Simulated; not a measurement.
## Au: geometry relaxation (part 1 of 3)

- system: Au (interface cell, 22 atoms in the cell)
- method: DFT PBE, scalar-relativistic, plane waves, PAW, no spin polarisation

The structure derives from an entry of the Crystallography Open Database. It belongs to a series of runs on one base structure; here: symmetric tilt boundary Sigma 11 (3 1 1), mirror on a plane, shift [0, 0]. Figures and captions count atoms from 1; the log counts them from 0 in places.

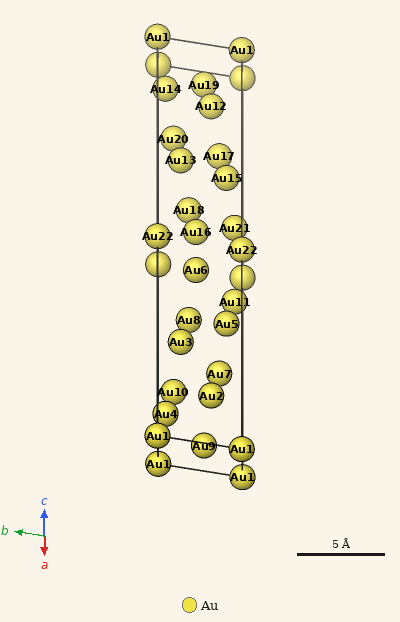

**Figure 1.** The input geometry (spheres-only view of the cell of the calculation, seen at an oblique angle; atoms are numbered from 1 in the order of the input). An atom can appear more than once, as a periodic image.

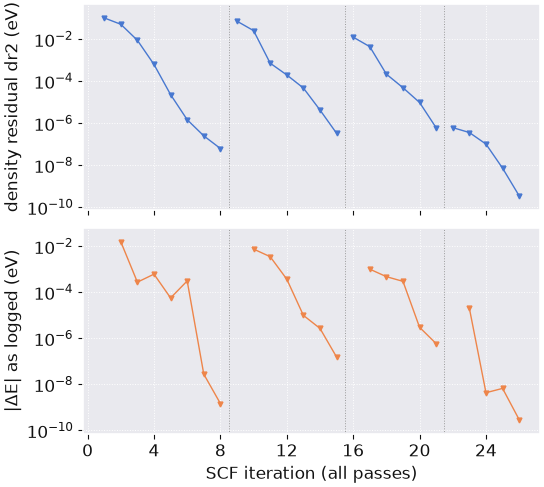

**Figure 2.** Convergence of the self-consistent field: density residual dr2 and size of the energy change against the SCF iteration. The dotted lines part the SCF passes of the relaxation: geometry steps, rejected trials and re-solves on a re-selected basis. The passes take 8, 7, 6 and 5 iterations.

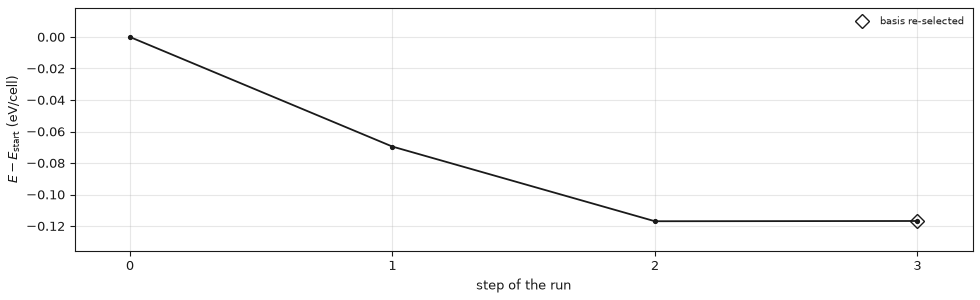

**Figure 3.** Progress of the relaxation, step by step (the first geometry is step 0 here and step 1 in the log).

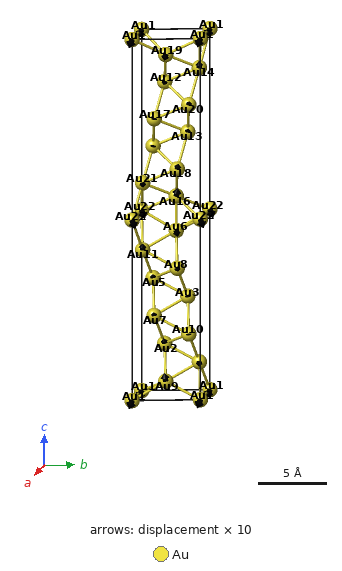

**Figure 4.** The starting structure with the displacements as black arrows, magnified 10 times (ball-and-stick view of the cell of the calculation, seen slightly off an axis). Over 2 geometry steps the energy falls by 0.117 eV per cell of the calculation. Largest force component: 0.71 eV/Å at the start, 0.0072 eV/Å at the end. The pressure goes from −0.35 to −0.38 GPa. The largest moves relative to the cell, 0.073 Å, are those of Au1 and Au22. Cell: a stays at 2.940 Å, b stays at 5.093 Å, c 27.882 → 27.851 Å (−0.1 %). Volume −0.1 %. Among the contacts that change: Au6–Au16 2.657 → 2.766 Å, Au11–Au22 3.069 → 2.961 Å, Au16–Au22 2.940 → 3.007 Å, Au14–Au19 2.940 → 2.890 Å. A last SCF at the same geometry on a re-selected plane-wave basis shifts the energy by +0.2 meV per cell of the calculation. (Atoms are counted from 1 in the order of the input.)

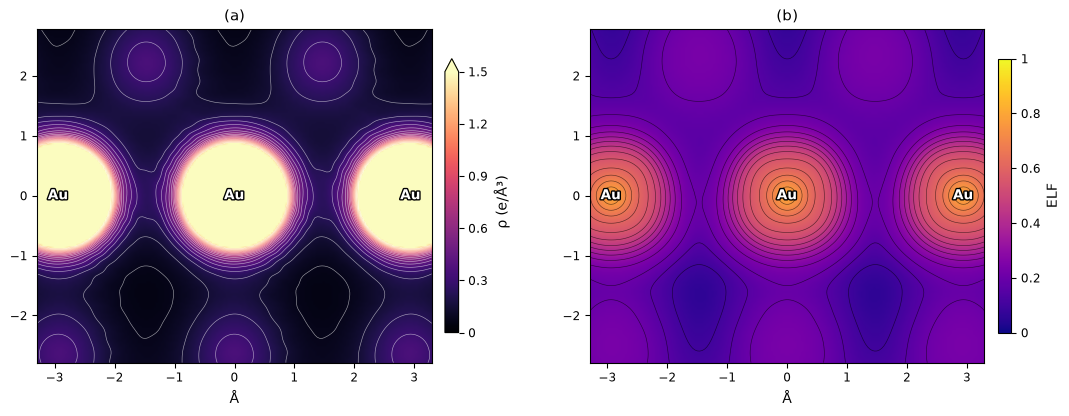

**Figure 5.** (a) valence electron density; (b) electron localisation function on the (001) plane of the calculation cell. The section cuts through Au sites. Au–Au (2.94 Å): ρ is about 0.24 e/Å³ halfway; the ELF is about 0.20 at the midpoint (no shared electron pair). Away from the nuclei the density in this plane falls to 0.05 e/Å³ at its lowest. The strong features right at Au lie inside the PAW spheres (semicore, d or f shells) and say nothing about bonding. Core electrons are frozen (PAW), so the fields are smoothed inside the atomic spheres.

The input and output of the run follow.

## The input
```yaml
crystal:
  lattice:
    - [2.9402301135, 0.0, 0.0]
    - [-1.4701150567, 4.8758200418, 0.0]
    - [0.0, 0.0, 27.8818033234]
  atoms:
    - { symbol: Au, position: [0.0, 0.0, 0.0] }
    - { symbol: Au, position: [0.1818181818, 0.3636363636, 0.1348964038] }
    - { symbol: Au, position: [0.3636363636, 0.7272727273, 0.2697928075] }
    - { symbol: Au, position: [0.4545454545, 0.9090909091, 0.0899309358] }
    - { symbol: Au, position: [0.0909090909, 0.1818181818, 0.3147582754] }
    - { symbol: Au, position: [0.2727272727, 0.5454545455, 0.4496546792] }
    - { symbol: Au, position: [0.6363636364, 0.2727272727, 0.2248273396] }
    - { symbol: Au, position: [0.8181818182, 0.6363636364, 0.3597237434] }
    - { symbol: Au, position: [0.7272727273, 0.4545454545, 0.0449654679] }
    - { symbol: Au, position: [0.9090909091, 0.8181818182, 0.1798618717] }
    - { symbol: Au, position: [0.5454545455, 0.0909090909, 0.4046892113] }
    - { symbol: Au, position: [0.1818181818, 0.3636363636, 0.8597237434] }
    - { symbol: Au, position: [0.3636363636, 0.7272727273, 0.7248273396] }
    - { symbol: Au, position: [0.4545454545, 0.9090909091, 0.9046892113] }
    - { symbol: Au, position: [0.0909090909, 0.1818181818, 0.6798618717] }
    - { symbol: Au, position: [0.2727272727, 0.5454545455, 0.5449654679] }
    - { symbol: Au, position: [0.6363636364, 0.2727272727, 0.7697928075] }
    - { symbol: Au, position: [0.8181818182, 0.6363636364, 0.6348964038] }
    - { symbol: Au, position: [0.7272727273, 0.4545454545, 0.9496546792] }
    - { symbol: Au, position: [0.9090909091, 0.8181818182, 0.8147582754] }
    - { symbol: Au, position: [0.5454545455, 0.0909090909, 0.5899309358] }
    - { symbol: Au, position: [1.0, 1.0, 0.5] }
basis:
  ecutwfc: 420
kpoints:
  mp_grid: { grid: [12, 12, 2] }
hamiltonian:
  xc: pbe
scf:
  occupations: { method: gaussian, width: 0.1 }
output:
  forces: true
  stress: true
  eigenvalues: true
  populations: true
  write_density: true
  write_potential: true
  elf: true
  volumetric_format: npy
relax:
  adjacent_minimum: "off"
  f_tol: 0.02
  max_steps: 60
  cell: { fix: [a, b, alpha, beta, gamma], stress_tol: 0.1 }
```

Launched with:
```bash
dft run input.yaml --threads 4 --pin off --max-ram 11264MiB --backend cpu --events-out ev --progress --plain --runs-dir out
```

## What the program printed
```
Engine: dft, x86_64-unknown-linux-gnu
Pseudopotentials: kind: paw
Pseudopotential: Au, paw, valence charge 19, recommended cutoff 420 eV (normal), Au.paw
Functional definition: PBE
  parameter kappa = 0.804
  parameter beta = 0.06672455060314922
  exchange = pbe_x(kappa = kappa, mu = beta*pi^2/3)
  correlation = pbe_c(beta = beta)
Crystal: 22 atoms, lattice volume = 399.714 Å³
Basis set: ecut = 420 eV, 7753 PW (Γ), exchange–correlation on 40×72×384 points (8 copies of the dense FFT grid, shifted against one another)
Bands: 251, of which v1, the nominal top of the filled ones, is band 209 counted from 1 (208 counted from 0)
Symmetry: 4 space group operations
Space group: Cmc21 (ITA 36), of the structure as read, at distance tolerance 7.4e-5 Å
k-points: 86 of 288
Non-local potential: Au, projectors of the file, l = 0: 3, l = 1: 2, l = 2: 2, l = 3: 1
PAW form: soft (Blöchl's): semilocal exchange-correlation on the pseudo side does not see the compensation charge
PAW one-centre angular grid: Au, 590 points (default); XC on 64 Gauss nodes
Initial density: superposition of atomic densities (neutral atoms: chi_scale 0, normalization atom), corrected by the library's trained network
Initial wavefunctions: pseudopotential atomic-orbital guess
Functional: x = pbe(κ = 0.804, μ = 0.2195149727645171), c = pbe(β = 0.06672455060314922)
SCF iter   1: F=—  HF=-289284.824037 eV  |F-HF|=—  |Δ(HF+E_count)|=         —  Δρ=1.94e-3  dr2=1.03e-1  ethr=1.77e-3  ⟨swp⟩=4.5  Hψ=64945  notcnv=0  defer=1695
preconditioner: auto → Kerker (q_TF=auto, 2.749 Å⁻¹)  [metal: Δε(μ)=0.016 eV  Ē_g=10.051 eV  σ=0.100 eV  W_gap=0.09  n_scr=144 (ndim 8)  ℏωp=28.9 eV  f_vac=0.000  D(μ)=7.00/eV (n_scr^D=36)]
SCF iter   2: F=—  HF=-289284.839769 eV  |F-HF|=—  |Δ(HF+E_count)|=   1.57e-2  Δρ=1.11e-3  dr2=5.12e-2  ethr=2.45e-5  ⟨swp⟩=2.0  Hψ=30283  notcnv=0  defer=1927
SCF iter   3: F=—  HF=-289284.839494 eV  |F-HF|=—  |Δ(HF+E_count)|=   2.75e-4  Δρ=2.64e-4  dr2=8.84e-3  ethr=1.22e-5  ⟨swp⟩=1.7  Hψ=18824  notcnv=0  defer=1927
SCF iter   4: F=—  HF=-289284.838881 eV  |F-HF|=—  |Δ(HF+E_count)|=   6.13e-4  Δρ=2.19e-4  dr2=6.25e-4  ethr=2.11e-6  ⟨swp⟩=1.8  Hψ=18876  notcnv=0  defer=1927
SCF iter   5: F=—  HF=-289284.838938 eV  |F-HF|=—  |Δ(HF+E_count)|=   5.67e-5  Δρ=4.70e-5  dr2=2.29e-5  ethr=1.50e-7  ⟨swp⟩=2.1  Hψ=23815  notcnv=0  defer=1927
SCF iter   6: F=—  HF=-289284.839248 eV  |F-HF|=—  |Δ(HF+E_count)|=   3.11e-4  Δρ=1.52e-5  dr2=1.46e-6  ethr=5.47e-9  ⟨swp⟩=2.1  Hψ=27717  notcnv=0  defer=1927
SCF iter   7: F=—  HF=-289284.839248 eV  |F-HF|=—  |Δ(HF+E_count)|=   2.75e-8  Δρ=6.26e-6  dr2=2.49e-7  ethr=3.48e-10  ⟨swp⟩=2.1  Hψ=29584  notcnv=0  defer=1927
SCF iter   8: F=-289284.839248 eV  HF=-289284.839248 eV  |F-HF|=4.49e-8  |Δ(HF+E_count)|=   1.46e-9  Δρ=2.79e-6  dr2=6.21e-8  ethr=2.39e-11  ⟨swp⟩=14.7  Hψ=164117  notcnv=0
SCF 1 converged in 8 iterations: F = -289284.839248 eV  dr2 = 6.21e-8
  greatest PAW one-centre occupation: 1.000 electrons in one spin orbital (limit 2), on the Au atom at site 11 (counted from 0), in its partial waves of l = 0
relax step   1: F+E_penalty+E_count = -289284.83924820 eV  Δ(F+E_penalty+E_count) = +0.000e0 eV  max|allowed force component| = 7.144e-1 eV/Å  Δτ_max = 0.0000 Å  P = -0.352 GPa  Ω = 399.714 Å³  fix = [a, b, alpha, beta, gamma]  reactions: a -0.562, b -1.216 GPa; gamma +0.197 GPa/rad  (8 SCF iters, dr2 threshold 1.00e-7 eV, accepted)
Crystal: 22 atoms, lattice volume = 399.043 Å³
Basis set: ecut = 420 eV, 7737 PW (Γ), exchange–correlation on 40×72×384 points (8 copies of the dense FFT grid, shifted against one another)
Initial density: handed on by an earlier stage of this run
Initial wavefunctions: those handed on with the density
iter 1 solved again at ethr=1.71e-5 eV; its pass at ethr=3.10e-3 eV (dr2=7.15e-2 eV) is discarded
SCF iter   1: F=—  HF=-289284.919479 eV  |F-HF|=—  |Δ(HF+E_count)|=         —  Δρ=4.64e-3  dr2=7.19e-2  ethr=1.71e-5  ⟨swp⟩=2.3  Hψ=89172  notcnv=0
preconditioner: auto → Kerker (q_TF=auto, 2.749 Å⁻¹)  [metal: Δε(μ)=0.009 eV  Ē_g=10.063 eV  σ=0.100 eV  W_gap=0.05  n_scr=144 (ndim 8)  ℏωp=28.9 eV  f_vac=0.000  D(μ)=7.07/eV (n_scr^D=36)]
SCF iter   2: F=—  HF=-289284.911953 eV  |F-HF|=—  |Δ(HF+E_count)|=   7.53e-3  Δρ=2.66e-3  dr2=2.55e-2  ethr=1.71e-5  ⟨swp⟩=1.0  Hψ=21586  notcnv=0
SCF iter   3: F=—  HF=-289284.908437 eV  |F-HF|=—  |Δ(HF+E_count)|=   3.52e-3  Δρ=2.22e-4  dr2=7.18e-4  ethr=6.11e-6  ⟨swp⟩=2.1  Hψ=31567  notcnv=0
SCF iter   4: F=—  HF=-289284.908806 eV  |F-HF|=—  |Δ(HF+E_count)|=   3.70e-4  Δρ=9.99e-5  dr2=1.98e-4  ethr=1.72e-7  ⟨swp⟩=1.0  Hψ=21610  notcnv=0
SCF iter   5: F=—  HF=-289284.908796 eV  |F-HF|=—  |Δ(HF+E_count)|=   9.93e-6  Δρ=3.51e-5  dr2=4.72e-5  ethr=4.73e-8  ⟨swp⟩=1.0  Hψ=21586  notcnv=0
SCF iter   6: F=—  HF=-289284.908794 eV  |F-HF|=—  |Δ(HF+E_count)|=   2.69e-6  Δρ=1.31e-5  dr2=4.24e-6  ethr=1.13e-8  ⟨swp⟩=1.0  Hψ=21586  notcnv=0
SCF iter   7: F=-289284.908793 eV  HF=-289284.908794 eV  |F-HF|=2.37e-7  |Δ(HF+E_count)|=   1.53e-7  Δρ=6.18e-6  dr2=3.30e-7  ethr=5.26e-10  ⟨swp⟩=11.9  Hψ=141454  notcnv=0
SCF 2 converged in 7 iterations: F = -289284.908793 eV  dr2 = 3.30e-7
  greatest PAW one-centre occupation: 1.000 electrons in one spin orbital (limit 2), on the Au atom at site 21 (counted from 0), in its partial waves of l = 0
relax step   2: F+E_penalty+E_count = -289284.90879340 eV  Δ(F+E_penalty+E_count) = -6.955e-2 eV  max|allowed force component| = 4.331e-1 eV/Å  Δτ_max = 0.1137 Å  P = -0.156 GPa  Ω = 399.043 Å³  energy of the carried Pulay correction = +2.209e-4 eV  fix = [a, b, alpha, beta, gamma]  reactions: a +0.009, b -0.537 GPa; gamma +0.165 GPa/rad  (7 SCF iters, dr2 threshold 2.20e-6 eV, accepted)
Crystal: 22 atoms, lattice volume = 399.280 Å³
Basis set: ecut = 420 eV, 7745 PW (Γ), exchange–correlation on 40×72×384 points (8 copies of the dense FFT grid, shifted against one another)
iter 1 solved again at ethr=2.94e-6 eV; its pass at ethr=3.10e-3 eV (dr2=1.23e-2 eV) is discarded
SCF iter   1: F=—  HF=-289284.957365 eV  |F-HF|=—  |Δ(HF+E_count)|=         —  Δρ=1.74e-3  dr2=1.25e-2  ethr=2.94e-6  ⟨swp⟩=2.3  Hψ=81448  notcnv=0
preconditioner: auto → Kerker (q_TF=auto, 2.749 Å⁻¹)  [metal: Δε(μ)=0.009 eV  Ē_g=10.058 eV  σ=0.100 eV  W_gap=0.05  n_scr=144 (ndim 8)  ℏωp=28.9 eV  f_vac=0.000  D(μ)=7.08/eV (n_scr^D=36)]
SCF iter   2: F=—  HF=-289284.956357 eV  |F-HF|=—  |Δ(HF+E_count)|=   1.01e-3  Δρ=9.82e-4  dr2=4.40e-3  ethr=2.94e-6  ⟨swp⟩=1.0  Hψ=21586  notcnv=0
SCF iter   3: F=—  HF=-289284.955880 eV  |F-HF|=—  |Δ(HF+E_count)|=   4.77e-4  Δρ=9.27e-5  dr2=2.16e-4  ethr=1.05e-6  ⟨swp⟩=2.2  Hψ=30200  notcnv=0
SCF iter   4: F=—  HF=-289284.956178 eV  |F-HF|=—  |Δ(HF+E_count)|=   2.98e-4  Δρ=4.52e-5  dr2=4.88e-5  ethr=5.16e-8  ⟨swp⟩=1.1  Hψ=21671  notcnv=0
SCF iter   5: F=—  HF=-289284.956175 eV  |F-HF|=—  |Δ(HF+E_count)|=   3.00e-6  Δρ=1.75e-5  dr2=9.66e-6  ethr=1.17e-8  ⟨swp⟩=1.0  Hψ=21586  notcnv=0
SCF iter   6: F=-289284.956174 eV  HF=-289284.956175 eV  |F-HF|=5.17e-7  |Δ(HF+E_count)|=   5.84e-7  Δρ=5.85e-6  dr2=6.02e-7  ethr=5.26e-10  ⟨swp⟩=12.4  Hψ=147780  notcnv=0
SCF 3 converged in 6 iterations: F = -289284.956174 eV  dr2 = 6.02e-7
relax step   3: F+E_penalty+E_count = -289284.95617404 eV  Δ(F+E_penalty+E_count) = -4.738e-2 eV  max|allowed force component| = 7.218e-3 eV/Å  Δτ_max = 0.0502 Å  P = -0.383 GPa  Ω = 399.280 Å³  energy of the carried Pulay correction = +1.430e-4 eV  fix = [a, b, alpha, beta, gamma]  reactions: a -0.311, b -0.869 GPa; gamma +0.168 GPa/rad  (6 SCF iters, dr2 threshold 2.20e-6 eV, accepted)
Initial wavefunctions: pseudopotential atomic-orbital guess (no wavefunctions were taken with the density)
iter 1 solved again at ethr=4.06e-9 eV; its pass at ethr=3.10e-3 eV (dr2=1.70e-5 eV) is discarded
SCF iter   1: F=—  HF=-289284.956039 eV  |F-HF|=—  |Δ(HF+E_count)|=         —  Δρ=6.95e-6  dr2=6.14e-7  ethr=4.06e-9  ⟨swp⟩=4.2  Hψ=138818  notcnv=0
preconditioner: auto → Kerker (q_TF=auto, 2.749 Å⁻¹)  [metal: Δε(μ)=0.010 eV  Ē_g=10.058 eV  σ=0.100 eV  W_gap=0.05  n_scr=144 (ndim 8)  ℏωp=28.9 eV  f_vac=0.000  D(μ)=7.08/eV (n_scr^D=36)]
SCF iter   2: F=—  HF=-289284.956019 eV  |F-HF|=—  |Δ(HF+E_count)|=   2.01e-5  Δρ=3.83e-6  dr2=3.58e-7  ethr=1.47e-10  ⟨swp⟩=1.3  Hψ=24754  notcnv=0
SCF iter   3: F=—  HF=-289284.956019 eV  |F-HF|=—  |Δ(HF+E_count)|=   4.31e-9  Δρ=1.19e-6  dr2=1.01e-7  ethr=8.55e-11  ⟨swp⟩=1.0  Hψ=21586  notcnv=0
SCF iter   4: F=—  HF=-289284.956019 eV  |F-HF|=—  |Δ(HF+E_count)|=   6.64e-9  Δρ=7.35e-7  dr2=7.19e-9  ethr=2.41e-11  ⟨swp⟩=1.0  Hψ=21586  notcnv=0
SCF iter   5: F=-289284.956019 eV  HF=-289284.956019 eV  |F-HF|=2.33e-10  |Δ(HF+E_count)|=  2.91e-10  Δρ=1.93e-7  dr2=3.47e-10  ethr=1.00e-12  ⟨swp⟩=8.1  Hψ=110705  notcnv=0
SCF 4 converged in 5 iterations: F = -289284.956019 eV  dr2 = 3.47e-10
```

Time and hardware: the PBE cell relaxation behind this (22 atoms in its input) took 32 min of wall time on 4 threads of Intel Xeon at 2.5 GHz (Skylake/Cascade Lake), with a peak memory of 6.1 GiB. The host was shared, so the time is rough. The program was a development build.
